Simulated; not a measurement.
Single-point calculation, with input and output: NbP

- system: NbP (I4₁md, 8 atoms in the cell)
- method: DFT, r2SCAN, plane waves, PAW, no spin polarisation

The structure derives from a Materials Project entry. Figures and captions count atoms from 1; the log counts them from 0 in places.

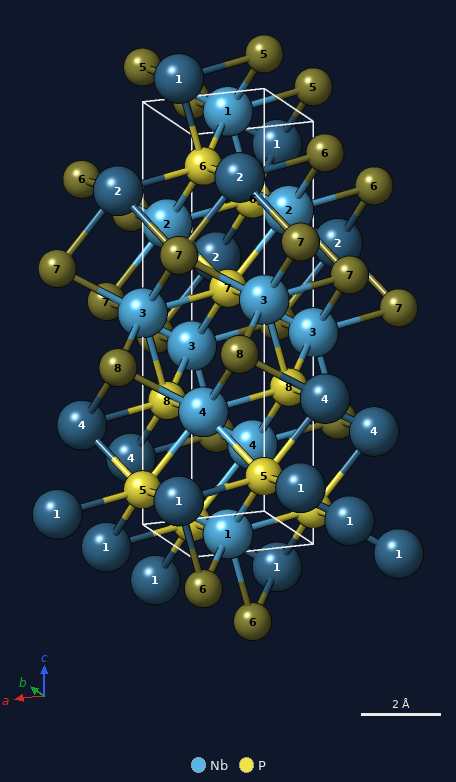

Fig. 1: The structure as given in the input (ball-and-stick view of the cell of the calculation, seen at an oblique angle; neighbours outside the cell are drawn fainter; atoms are numbered from 1 in the order of the input).

### Input file
```yaml
crystal:
  lattice:
    - [3.3470468453, 0.0, 0.0]
    - [0.0, 3.3470468453, 0.0]
    - [0.0, 0.0, 11.1994051748]
  atoms:
    - { symbol: Nb, position: [0.5, 0.5, 0.0005728799] }
    - { symbol: Nb, position: [0.0, 0.5, 0.7505728799] }
    - { symbol: Nb, position: [0.0, 0.0, 0.5005728799] }
    - { symbol: Nb, position: [0.5, 0.0, 0.2505728799] }
    - { symbol: P, position: [0.0, 0.0, 0.0820556951] }
    - { symbol: P, position: [0.5, 0.0, 0.8320556951] }
    - { symbol: P, position: [0.5, 0.5, 0.5820556951] }
    - { symbol: P, position: [0.0, 0.5, 0.3320556951] }
basis:
  ecutwfc: "800 eV"
kpoints:
  mp_grid: { grid: [10, 10, 4] }
hamiltonian:
  xc: r2scan
  pseudopotentials: { kind: paw, source: dft }
scf:
  occupations: { method: gaussian, width: 0.1 }
output:
  forces: true
  eigenvalues: true
  stress: true
```

Run as:
```bash
dft run input.yaml --threads 1 --pin off --max-ram 2560MiB --backend cpu --events-out ev --progress --plain --runs-dir out
```

### What the program printed
```
Engine: dft, x86_64-unknown-linux-gnu
Pseudopotentials: kind: paw
Pseudopotential: Nb, paw, valence charge 13, recommended cutoff 708 eV (normal), Nb.paw
Pseudopotential: P, paw, valence charge 5, recommended cutoff 600 eV (normal), P.paw
Functional definition: r2SCAN
  parameter k0 = 0.174
  parameter k1 = 0.065
  parameter a1 = 4.9479
  exchange = r2scan_x(k0 = k0, k1 = k1, a1 = a1)
  correlation = r2scan_c
Crystal: 8 atoms, lattice volume = 125.464 Å³
Basis set: ecut = 800 eV, 6427 PW (Γ), exchange–correlation on 144×144×480 points (64 copies of the dense FFT grid, shifted against one another)
Bands: 44, of which v1, the nominal top of the filled ones, is band 36 counted from 1 (35 counted from 0)
Symmetry: 16 space group operations
Space group: I41md (ITA 109), of the structure as read, at distance tolerance 5.0e-5 Å
k-points: 63 of 400 (time reversal used)
Non-local potential: Nb, projectors of the file, l = 0: 3, l = 1: 3, l = 2: 3, l = 3: 2
Non-local potential: P, projectors of the file, l = 0: 2, l = 1: 2, l = 2: 1
PAW form: soft (Blöchl's): semilocal exchange-correlation on the pseudo side does not see the compensation charge
PAW frozen core: Nb, regenerated for the run's functional (the file was generated under x = pbe(κ = 0.804, μ = 0.2195149727645171), c = pbe(β = 0.06672455060314922))
PAW frozen core: P, regenerated for the run's functional (the file was generated under x = pbe(κ = 0.804, μ = 0.2195149727645171), c = pbe(β = 0.06672455060314922))
PAW one-centre angular grid: Nb, 590 points (default); XC on 160 Gauss nodes
PAW one-centre angular grid: P, 302 points (default); XC on 160 Gauss nodes
Initial density: superposition of atomic densities (chi_scale 0.1, normalization cell, long waves kept (reshape's long-wave potential 0.00 eV rms))
Initial wavefunctions: pseudopotential atomic-orbital guess
Functional: x = r2scan, c = r2scan; τ floored in thin density (d = 2e-4 eV/Å³)
SCF iter   1: F=—  HF=-21339.066388 eV  |F-HF|=—  |Δ(HF+E_count)|=         —  Δρ=7.07e-2  dr2=9.24e0  dr2_τ=1.11e0  ethr=3.10e-3  ⟨swp⟩=7.5  Hψ=12391  notcnv=0
preconditioner: auto → Resta (q_TF=auto, 2.487 Å⁻¹)  ε∞=8.6  [insulator: Δε(μ)=0.111 eV  Ē_g=7.617 eV  σ=0.100 eV  W_gap=0.56  n_scr=28 (ndim 8)  ℏωp=21.0 eV  f_vac=0.000  D(μ)=0.50/eV (n_scr^D=2)  ε∞_Penn≈8.6]
SCF iter   2: F=—  HF=-21337.203224 eV  |F-HF|=—  |Δ(HF+E_count)|=    1.86e0  Δρ=3.03e-2  dr2=1.05e0  dr2_τ=4.78e-1  ethr=3.10e-3  ⟨swp⟩=3.5  Hψ=6036  notcnv=0  defer=154
preconditioner: auto → Kerker (q_TF=auto, 2.487 Å⁻¹)  [metal: Δε(μ)=0.019 eV  Ē_g=7.133 eV  σ=0.100 eV  W_gap=0.11  n_scr=28 (ndim 8)  ℏωp=21.0 eV  f_vac=0.000  D(μ)=1.67/eV (n_scr^D=4)]
SCF iter   3: F=—  HF=-21337.183856 eV  |F-HF|=—  |Δ(HF+E_count)|=   1.94e-2  Δρ=1.19e-2  dr2=1.14e-1  dr2_τ=8.91e-3  ethr=1.46e-3  ⟨swp⟩=3.8  Hψ=5360  notcnv=0  defer=154
SCF iter   4: F=—  HF=-21337.215257 eV  |F-HF|=—  |Δ(HF+E_count)|=   3.14e-2  Δρ=2.42e-3  dr2=8.46e-3  dr2_τ=1.03e-3  ethr=1.59e-4  ⟨swp⟩=2.1  Hψ=4170  notcnv=0  defer=154
SCF iter   5: F=—  HF=-21337.215254 eV  |F-HF|=—  |Δ(HF+E_count)|=   3.38e-6  Δρ=6.17e-4  dr2=7.93e-4  dr2_τ=5.88e-5  ethr=1.18e-5  ⟨swp⟩=2.0  Hψ=4693  notcnv=0  defer=154
SCF iter   6: F=—  HF=-21337.215214 eV  |F-HF|=—  |Δ(HF+E_count)|=   3.99e-5  Δρ=1.10e-4  dr2=1.65e-5  dr2_τ=2.45e-6  ethr=1.10e-6  ⟨swp⟩=2.0  Hψ=3916  notcnv=0  defer=154
SCF iter   7: F=—  HF=-21337.215566 eV  |F-HF|=—  |Δ(HF+E_count)|=   3.53e-4  Δρ=3.50e-5  dr2=2.01e-6  dr2_τ=2.14e-7  ethr=2.29e-8  ⟨swp⟩=2.0  Hψ=3961  notcnv=0  defer=154
SCF iter   8: F=-21337.215566 eV  HF=-21337.215566 eV  |F-HF|=1.15e-8  |Δ(HF+E_count)|=   1.59e-8  Δρ=3.47e-6  dr2=1.64e-8  dr2_τ=2.78e-9  ethr=1.39e-10  ⟨swp⟩=13.7  Hψ=16829  notcnv=0
SCF 1 converged in 8 iterations: F = -21337.215566 eV  dr2 = 1.64e-8
  greatest PAW one-centre occupation: 0.979 electrons in one spin orbital (limit 2), on the Nb atom at site 3 (counted from 0), in its partial waves of l = 0
```

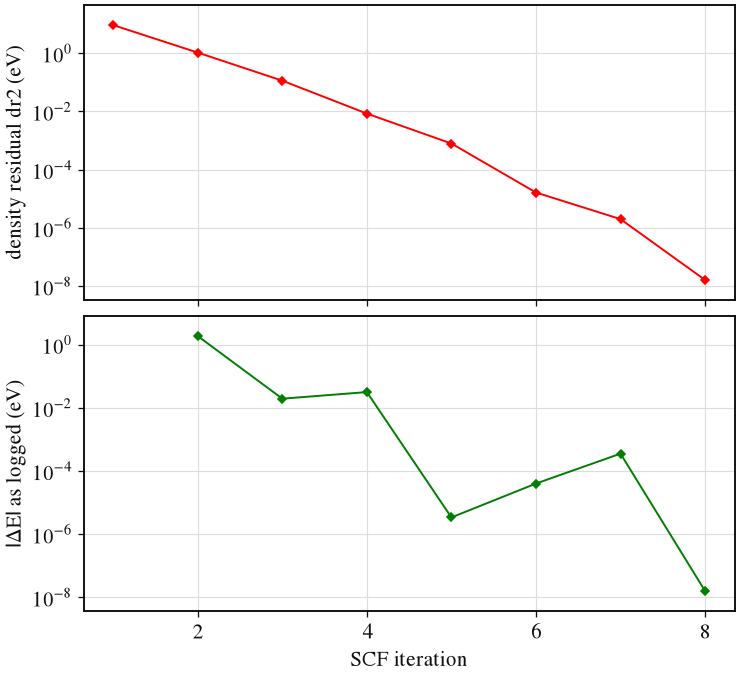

Fig. 2: Convergence of the self-consistent field: density residual dr2 and size of the energy change against the SCF iteration. The residual falls at every step.

```
SCF converged after 8 iterations
Free energy (F): -21337.215566 eV
Harris-Foulkes:  -21337.215566 eV  (|F-HF|=1.15e-8)
Internal energy: -21337.206006 eV  (E = F + TS)
E sigma→0 (E₀):  -21337.210786 eV
Entropy (-TS):   -0.009561 eV (-1.195 meV/atom)
Fermi energy:    15.414646 eV
--- Per-component energies (eV) ---
  E_band       = -308.581582
  E_kinetic    = 2207.796594
  E_local      = -4630.119812  (includes V_loc(G=0)·N_el)
  E_nonlocal   = 1518.101303
  E_hartree    = 1064.584889
  E_xc         = -1173.575323
  E_vxc        = -1339.464963  (∫ρ·V_xc dr)
  E_paw        = -14409.943842  (= ΣΔE_a)
  E_vpaw       = -273.333678  (= ΣTr[D̂ρ^β])
  E_aug_tail   = -0.000000  (compensation charges beyond the density's cutoff)
  E_vtau       = 79.271698  (kinetic-family band-sum trace: ∫τ·v_τ [+ j·A + Jᵃ·Aᵃ] dr)
  E_ewald      = -5912.923250
  E_core_change = -1.126565  (= ΣΔE_core)
  E_smearing   = -0.009561  (= −TS)
  E_closure    = 0.000000  (closes the sum)
  Σ components = -21337.215566   (vs F -21337.215566, Δ=0.00e0)
--- Forces (eV/Å), atoms counted from 1 ---
  atom   1  Nb     0.00000000     0.00000000    -0.04155807
  atom   2  Nb    -0.00000000     0.00000000    -0.04155807
  atom   3  Nb     0.00000000     0.00000000    -0.04155807
  atom   4  Nb    -0.00000000     0.00000000    -0.04155807
  atom   5  P      0.00000000    -0.00000000     0.04155268
  atom   6  P     -0.00000000     0.00000000     0.04155268
  atom   7  P      0.00000000    -0.00000000     0.04155268
  atom   8  P     -0.00000000     0.00000000     0.04155268
  max |Σ_I F_I| component: 2.16e-5 eV/Å
--- Stress (GPa, compression-positive) ---
        1.852414      -0.000000       0.000000
       -0.000000       1.852414      -0.000000
        0.000000      -0.000000       5.814624
  P = ⅓ Tr σ = 3.1732 GPa (31.732 kbar)
--- Band table (eV; the first three rows and the last of 63) ---
  k-point 0: bands = ["-41.3185", "-41.2925", "-41.2925", "-41.2663", "-16.9241", "-16.6945", "-16.6945", "-16.6855", "-16.6855", "-16.6817", "-16.6817", "-16.5238", "-16.5238", "-16.5104", "-16.5104", "-16.4375", "1.8506", "2.9512", "2.9512", "4.5668", "8.8271", "11.2000", "11.2000", "12.2015", "12.4110", "12.4110", "12.5659", "12.5659", "12.8917", "12.8917", "13.1642", "13.7121", "13.8745", "13.8745", "14.6702", "14.6702", "16.1755", "16.6015", "16.6015", "17.0943", "17.9941", "17.9941", "18.4012", "18.6886"]
  k-point 1: bands = ["-41.3165", "-41.3024", "-41.2825", "-41.2683", "-16.9062", "-16.7779", "-16.6927", "-16.6927", "-16.6837", "-16.6837", "-16.5918", "-16.5217", "-16.5217", "-16.5123", "-16.5123", "-16.4567", "1.9262", "2.4983", "3.4665", "4.3989", "9.0531", "10.4135", "11.7445", "12.1423", "12.4615", "12.4615", "12.6182", "12.7875", "12.7875", "12.8357", "13.0610", "13.6261", "14.0189", "14.0189", "14.5665", "14.5665", "16.2061", "16.4318", "16.7808", "17.0538", "18.0929", "18.0929", "18.5776", "18.5776"]
  k-point 2: bands = ["-41.3109", "-41.3109", "-41.2740", "-41.2740", "-16.8551", "-16.8551", "-16.6883", "-16.6883", "-16.6883", "-16.6883", "-16.5168", "-16.5168", "-16.5168", "-16.5168", "-16.5112", "-16.5112", "2.1476", "2.1476", "3.9830", "3.9830", "9.6384", "9.6384", "11.9952", "11.9952", "12.6019", "12.6019", "12.6019", "12.6019", "12.8299", "12.8299", "13.3125", "13.3125", "14.3089", "14.3089", "14.3089", "14.3089", "16.2946", "16.2946", "16.9415", "16.9415", "18.3304", "18.3304", "18.3304", "18.3304"]
  k-point 62: bands = ["-41.2540", "-41.2540", "-41.2540", "-41.2540", "-16.9543", "-16.9543", "-16.9543", "-16.9543", "-16.7706", "-16.7706", "-16.7706", "-16.7706", "-16.5653", "-16.5653", "-16.5653", "-16.5653", "4.5038", "4.5038", "4.5038", "4.5038", "9.9671", "9.9671", "9.9671", "9.9671", "10.5284", "10.5284", "10.5284", "10.5284", "12.3640", "12.3640", "12.3640", "12.3640", "14.8585", "14.8585", "14.8585", "14.8585", "18.5964", "18.5964", "18.5964", "18.5964", "18.7279", "18.7279", "18.7279", "18.7279"]
```

### Summary

```json
{"quantity": "outcome", "value": "converged"}
{"quantity": "space group (tolerance 0.01 Å)", "value": "I4₁md (109)"}
{"quantity": "electrons treated", "value": "72"}
{"quantity": "free energy", "value": "−21337.2156 eV"}
{"quantity": "Fermi energy", "value": "15.415 eV"}
{"quantity": "gap on the k-point mesh", "value": "none (metallic)"}
{"quantity": "pressure", "value": "3.17 GPa"}
{"quantity": "largest force (length of the vector)", "value": "0.042 eV/Å"}
{"quantity": "hardware", "value": "1 thread of AMD EPYC (Zen 3), 128 GiB of memory available, shared host"}
{"quantity": "wall time", "value": "2.1 min"}
{"quantity": "peak memory", "value": "1.4 GiB"}
```

### Remarks

Settings chosen away from the usual ones: hamiltonian.xc set to r2scan (from pbe); basis.ecutwfc set to 800 eV (from 420); hamiltonian.pseudopotentials set to {"kind": "paw", "source": "dft"}.
